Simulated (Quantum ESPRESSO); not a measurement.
# Relaxation of cell and atoms, with input and output: ThSi$_{2}$ (part 1 of 3)

- system: ThSi$_{2}$ (P6/mmm, 3 atoms in the cell)
- method: Kohn-Sham DFT of a periodic cell, vdW-DF3-opt2, unnamed-code NC SR PBE actinides with PseudoDojo, no spin polarisation (Quantum ESPRESSO 7.5)

The structure derives from an entry of the Crystallography Open Database.

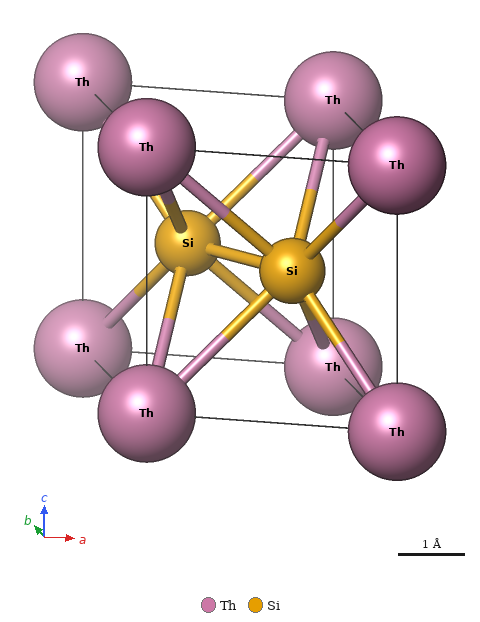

Fig. 1: The input geometry (ball-and-stick view of the cell of the calculation, seen slightly off an axis). Near neighbours in the crystal (not all of them lie inside the picture): Th has 12 Si at 3.12 Å; Si has 3 Si at 2.30 Å and 6 Th at 3.12 Å.

## Results in brief

| quantity | value |
| --- | --- |
| outcome | converged |
| space group (tolerance 0.01 Å) | P6/mmm (191) |
| electrons treated | 30 |
| free energy | −4953.6589 eV |
| Fermi energy | 14.854 eV |
| gap on the k-point mesh | none (metallic) |
| pressure | 0.00 GPa |
| final volume | 61.08 Å³ |
| largest force (length of the vector) at the end | under 0.001 eV/Å |
| final cell | a = 4.128 Å, b = 4.128 Å, c = 4.138 Å, α = 90.00°, β = 90.00°, γ = 120.00° |
| hardware | 2 threads of AMD EPYC (Zen 5), 16 GiB of memory available, shared host |
| wall time | 2.3 min (CPU time 4.7 min) |
| peak memory | 0.34 GiB |

## Remarks

The record of the run, not the program, notes: potentials made for another functional. Points of doubt noted for this run: potentials made for another functional. Spin–orbit coupling is left out, which matters for Th.

## Input file
```
&CONTROL
  calculation = 'vc-relax'
  prefix = 'pwscf'
  outdir = './tmp'
  pseudo_dir = './pseudo'
  tprnfor = .true.
  tstress = .true.
  disk_io = 'low'
  nstep = 40
  forc_conv_thr = 0.0004
  etot_conv_thr = 1d-05
/
&SYSTEM
  ibrav = 0
  nat = 3
  ntyp = 2
  ecutwfc = 70
  nbnd = 22
  input_dft = 'vdw-df3-opt2'
  occupations = 'smearing'
  smearing = 'fd'
  degauss = 0.00367493
/
&ELECTRONS
  conv_thr = 6d-10
  electron_maxstep = 120
  mixing_beta = 0.5
/
&IONS
  ion_dynamics = 'bfgs'
/
&CELL
  cell_dynamics = 'bfgs'
  press = 0
  press_conv_thr = 0.3
/
ATOMIC_SPECIES
Th   232.0377 Th.upf
Si    28.0850 Si.upf
CELL_PARAMETERS angstrom
   3.9850000000    0.0000000000    0.0000000000
  -1.9925000000    3.4511112341    0.0000000000
   0.0000000000    0.0000000000    4.2200000000
ATOMIC_POSITIONS crystal
Th     0.0000000000    0.0000000000    0.0000000000
Si     0.6666666667    0.3333333333    0.5000000000
Si     0.3333333333    0.6666666667    0.5000000000
K_POINTS automatic
8 8 6 0 0 0
```

Launched with:
```bash
OMP_NUM_THREADS=1 mpirun -n 2 pw.x -nk 2 -in pw.in > pw.out
```

## What the program printed
```
This program is part of the open-source Quantum ESPRESSO suite
     for quantum simulation of materials; please cite
         "P. Giannozzi et al., J. Phys.:Condens. Matter 21 395502 (2009);
         "P. Giannozzi et al., J. Phys.:Condens. Matter 29 465901 (2017);
         "P. Giannozzi et al., J. Chem. Phys. 152 154105 (2020);
          URL
     in publications or presentations arising from this work. More details at

     IMPORTANT: XC functional enforced from input :
     Exchange-correlation= VDW-DF3-OPT2
                           (   1   4  46   0   4   0   0)
     Any further DFT definition will be discarded
     Please, verify this is what you really want

     Message from routine setup:
     using ibrav=0 with symmetry is DISCOURAGED, use correct ibrav instead

     K-points division:     npool     =       2
     Subspace diagonalization in iterative solution of the eigenvalue problem:
     a serial algorithm will be used

     G-vector sticks info
     --------------------
     sticks:   dense  smooth     PW     G-vecs:    dense   smooth      PW
     Sum        1099    1099    313                30877    30877    4859

     Using Slab Decomposition

     bravais-lattice index     =            0
     lattice parameter (alat)  =       7.5306  a.u.
     unit-cell volume          =     391.6484 (a.u.)^3
     number of atoms/cell      =            3
     number of atomic types    =            2
     number of electrons       =        30.00
     number of Kohn-Sham states=           22
     kinetic-energy cutoff     =      70.0000  Ry
     charge density cutoff     =     280.0000  Ry
     scf convergence threshold =      6.0E-10
     mixing beta               =       0.5000
     number of iterations used =            8  plain     mixing
     energy convergence thresh.=      1.0E-05
     force convergence thresh. =      4.0E-04
     press convergence thresh. =      3.0E-01
     Exchange-correlation= VDW-DF3-OPT2
                           (   1   4  46   0   4   0   0)
     nstep                     =           40

     celldm(1)=   7.530559  celldm(2)=   0.000000  celldm(3)=   0.000000
     celldm(4)=   0.000000  celldm(5)=   0.000000  celldm(6)=   0.000000

     crystal axes: (cart. coord. in units of alat)
               a(1) = (   1.000000   0.000000   0.000000 )
               a(2) = (  -0.500000   0.866025   0.000000 )
               a(3) = (   0.000000   0.000000   1.058971 )

     reciprocal axes: (cart. coord. in units 2 pi/alat)
               b(1) = (  1.000000  0.577350 -0.000000 )
               b(2) = (  0.000000  1.154701  0.000000 )
               b(3) = (  0.000000 -0.000000  0.944313 )

     PseudoPot. # 1 for Th read from file:
     Th.upf
     Pseudo is Norm-conserving + core correction, Zval = 22.0
     Generated using ONCVPSP code by D. R. Hamann
     Using radial grid of 1608 points,  8 beta functions with:
                l(1) =   0
                l(2) =   0
                l(3) =   1
                l(4) =   1
                l(5) =   2
                l(6) =   2
                l(7) =   3
                l(8) =   3

     PseudoPot. # 2 for Si read from file:
     Si.upf
     Pseudo is Norm-conserving + core correction, Zval =  4.0
     Generated using ONCVPSP code by D. R. Hamann
     Using radial grid of 1510 points,  6 beta functions with:
                l(1) =   0
                l(2) =   0
                l(3) =   1
                l(4) =   1
                l(5) =   2
                l(6) =   2

     atomic species   valence    mass     pseudopotential
     Th               22.00   232.03770     Th( 1.00)
     Si                4.00    28.08500     Si( 1.00)

     24 Sym. Ops., with inversion, found

   Cartesian axes

     site n.     atom                  positions (alat units)
         1        Th     tau(   1) = (   0.0000000   0.0000000   0.0000000  )
         2        Si     tau(   2) = (   0.5000000   0.2886751   0.5294856  )
         3        Si     tau(   3) = (  -0.0000000   0.5773503   0.5294856  )

     number of k points=    40  Fermi-Dirac smearing, width (Ry)=  0.0037
                       cart. coord. in units 2pi/alat
        k(    1) = (   0.0000000   0.0000000   0.0000000), wk =   0.0052083
        k(    2) = (   0.0000000   0.0000000   0.1573855), wk =   0.0104167
        k(    3) = (   0.0000000   0.0000000   0.3147709), wk =   0.0104167
        k(    4) = (   0.0000000   0.0000000  -0.4721564), wk =   0.0052083
        k(    5) = (   0.0000000   0.1443376   0.0000000), wk =   0.0312500
        k(    6) = (   0.0000000   0.1443376   0.1573855), wk =   0.0625000
        k(    7) = (   0.0000000   0.1443376   0.3147709), wk =   0.0625000
        k(    8) = (   0.0000000   0.1443376  -0.4721564), wk =   0.0312500
        k(    9) = (   0.0000000   0.2886751   0.0000000), wk =   0.0312500
        k(   10) = (   0.0000000   0.2886751   0.1573855), wk =   0.0625000
        k(   11) = (   0.0000000   0.2886751   0.3147709), wk =   0.0625000
        k(   12) = (   0.0000000   0.2886751  -0.4721564), wk =   0.0312500
        k(   13) = (   0.0000000   0.4330127   0.0000000), wk =   0.0312500
        k(   14) = (   0.0000000   0.4330127   0.1573855), wk =   0.0625000
        k(   15) = (   0.0000000   0.4330127   0.3147709), wk =   0.0625000
        k(   16) = (   0.0000000   0.4330127  -0.4721564), wk =   0.0312500
        k(   17) = (   0.0000000  -0.5773503   0.0000000), wk =   0.0156250
        k(   18) = (   0.0000000  -0.5773503   0.1573855), wk =   0.0312500
        k(   19) = (   0.0000000  -0.5773503   0.3147709), wk =   0.0312500
        k(   20) = (   0.0000000  -0.5773503  -0.4721564), wk =   0.0156250
        k(   21) = (   0.1250000   0.2165064   0.0000000), wk =   0.0312500
        k(   22) = (   0.1250000   0.2165064   0.1573855), wk =   0.0625000
        k(   23) = (   0.1250000   0.2165064   0.3147709), wk =   0.0625000
        k(   24) = (   0.1250000   0.2165064  -0.4721564), wk =   0.0312500
        k(   25) = (   0.1250000   0.3608439   0.0000000), wk =   0.0625000
        k(   26) = (   0.1250000   0.3608439   0.1573855), wk =   0.1250000
        k(   27) = (   0.1250000   0.3608439   0.3147709), wk =   0.1250000
        k(   28) = (   0.1250000   0.3608439  -0.4721564), wk =   0.0625000
        k(   29) = (   0.1250000   0.5051815   0.0000000), wk =   0.0625000
        k(   30) = (   0.1250000   0.5051815   0.1573855), wk =   0.1250000
        k(   31) = (   0.1250000   0.5051815   0.3147709), wk =   0.1250000
        k(   32) = (   0.1250000   0.5051815  -0.4721564), wk =   0.0625000
        k(   33) = (   0.2500000   0.4330127   0.0000000), wk =   0.0312500
        k(   34) = (   0.2500000   0.4330127   0.1573855), wk =   0.0625000
        k(   35) = (   0.2500000   0.4330127   0.3147709), wk =   0.0625000
        k(   36) = (   0.2500000   0.4330127  -0.4721564), wk =   0.0312500
        k(   37) = (   0.2500000   0.5773503   0.0000000), wk =   0.0312500
        k(   38) = (   0.2500000   0.5773503   0.1573855), wk =   0.0625000
        k(   39) = (   0.2500000   0.5773503   0.3147709), wk =   0.0625000
        k(   40) = (   0.2500000   0.5773503  -0.4721564), wk =   0.0312500

     Dense  grid:    30877 G-vectors     FFT dimensions: (  45,  45,  45)

     Initial potential from superposition of free atoms

     starting charge      29.9931, renormalised to      30.0000

     %%%%%%%%%%%%%%%%%%%%%%%%%%%%%%%%%%%%%%%%%%%%%%%%%%%%%%%%%%%%%%%%%%%%%%%%
     %                                                                      %
     % You are using vdW-DF, which was implemented by the Thonhauser group. %
     % Please cite the following two papers that made this development      %
     % possible and the two reviews that describe the various versions:     %
     %                                                                      %
     %   T. Thonhauser et al., PRL 115, 136402 (2015).                      %
     %   T. Thonhauser et al., PRB 76, 125112 (2007).                       %
     %   K. Berland et al., Rep. Prog. Phys. 78, 066501 (2015).             %
     %   D.C. Langreth et al., J. Phys.: Condens. Matter 21, 084203 (2009). %
     %                                                                      %
     % If you are calculating stress with vdW-DF, please also cite:         %
     %                                                                      %
     %   R. Sabatini et al., J. Phys.: Condens. Matter 24, 424209 (2012).   %
     %                                                                      %
     %%%%%%%%%%%%%%%%%%%%%%%%%%%%%%%%%%%%%%%%%%%%%%%%%%%%%%%%%%%%%%%%%%%%%%%%

     %%%%%%%%%%%%%%%%%%%%%%%%%%%%%%%%%%%%%%%%%%%%%%%%%%%%%%%%%%%%%%%%%%%%%%%%
     %                                                                      %
     %  vdW-DF NEWS:                                                        %
     %                                                                      %
     %  * vdW-DF3 is now available. DOI: 10.1021/acs.jctc.0c00471           %
     %    use with input_dft = 'vdW-DF3-opt1' or 'vdW-DF3-opt2'             %
     %                                                                      %
     %  * Unscreened and range-separated hybrid vdW-DF-cx functionals       %
     %    DOI: 10.1063/1.4986522 and 10.1088/1361-648X/ac2ad2               %
     %    use with input_dft = 'vdW-DF-cx0'    and 'vdW-DF-ahcx'            %
     %  * Unscreened and range-separated hybrid vdW-DF2-b86r functionals    %
     %    DOI: 10.1063/1.4986522 and DOI: 10.1103/PhysRevX.12.041003        %
     %    use with input_dft = 'vdW-DF2-br0' and 'vdW-DF2-ahbr'             %
     %                                                                      %
     %%%%%%%%%%%%%%%%%%%%%%%%%%%%%%%%%%%%%%%%%%%%%%%%%%%%%%%%%%%%%%%%%%%%%%%%

     Starting wfcs are   30 randomized atomic wfcs

     Self-consistent Calculation

     iteration #  1     ecut=    70.00 Ry     beta= 0.50
     Davidson diagonalization with overlap
     ethr =  1.00E-02,  avg # of iterations =  3.0

     Threshold (ethr) on eigenvalues was too large:
     Diagonalizing with lowered threshold

     Davidson diagonalization with overlap
     ethr =  1.53E-04,  avg # of iterations =  5.7

     total energy              =    -364.05772748 Ry
     estimated scf accuracy    <       0.07318497 Ry

     iteration #  2     ecut=    70.00 Ry     beta= 0.50
     Davidson diagonalization with overlap
     ethr =  2.44E-04,  avg # of iterations =  4.6

     total energy              =    -364.07564738 Ry
     estimated scf accuracy    <       0.02189374 Ry

     iteration #  3     ecut=    70.00 Ry     beta= 0.50
     Davidson diagonalization with overlap
     ethr =  7.30E-05,  avg # of iterations =  3.4

     total energy              =    -364.07954773 Ry
     estimated scf accuracy    <       0.00145659 Ry

     iteration #  4     ecut=    70.00 Ry     beta= 0.50
     Davidson diagonalization with overlap
     ethr =  4.86E-06,  avg # of iterations =  7.3

     total energy              =    -364.07969617 Ry
     estimated scf accuracy    <       0.00031931 Ry

     iteration #  5     ecut=    70.00 Ry     beta= 0.50
     Davidson diagonalization with overlap
     ethr =  1.06E-06,  avg # of iterations =  4.6

     total energy              =    -364.07977018 Ry
     estimated scf accuracy    <       0.00000109 Ry

     iteration #  6     ecut=    70.00 Ry     beta= 0.50
     Davidson diagonalization with overlap
     ethr =  3.62E-09,  avg # of iterations =  8.7

     total energy              =    -364.07977235 Ry
     estimated scf accuracy    <       0.00000230 Ry

     iteration #  7     ecut=    70.00 Ry     beta= 0.50
     Davidson diagonalization with overlap
     ethr =  3.62E-09,  avg # of iterations =  5.1

     total energy              =    -364.07977314 Ry
     estimated scf accuracy    <       0.00000137 Ry

     iteration #  8     ecut=    70.00 Ry     beta= 0.50
     Davidson diagonalization with overlap
     ethr =  3.62E-09,  avg # of iterations =  3.5

     total energy              =    -364.07977333 Ry
     estimated scf accuracy    <       0.00000003 Ry

     iteration #  9     ecut=    70.00 Ry     beta= 0.50
     Davidson diagonalization with overlap
     ethr =  1.10E-10,  avg # of iterations =  6.3

     total energy              =    -364.07977335 Ry
     estimated scf accuracy    <       0.00000005 Ry

     iteration # 10     ecut=    70.00 Ry     beta= 0.50
     Davidson diagonalization with overlap
     ethr =  1.10E-10,  avg # of iterations =  3.8

     End of self-consistent calculation

          k = 0.0000 0.0000 0.0000 (  3867 PWs)   bands (ev):

   -67.6130 -67.6064 -67.6064 -67.5949 -67.5949 -23.4918  -1.6371  -1.2137
    -1.2137   3.5774  12.3067  12.3067  13.4379  13.5016  14.3074  16.1653
    16.1654  17.5523  17.5523  18.6840  18.6840  18.9934

          k = 0.0000 0.0000 0.1574 (  3867 PWs)   bands (ev):

   -67.6130 -67.6064 -67.6064 -67.5949 -67.5949 -23.4887  -1.8529  -1.2011
    -1.2011   4.0322  12.0152  12.4208  12.4208  14.5030  14.6707  15.6433
    15.6433  17.1807  17.1807  18.4934  18.6053  18.6053

          k = 0.0000 0.0000 0.3148 (  3837 PWs)   bands (ev):
```
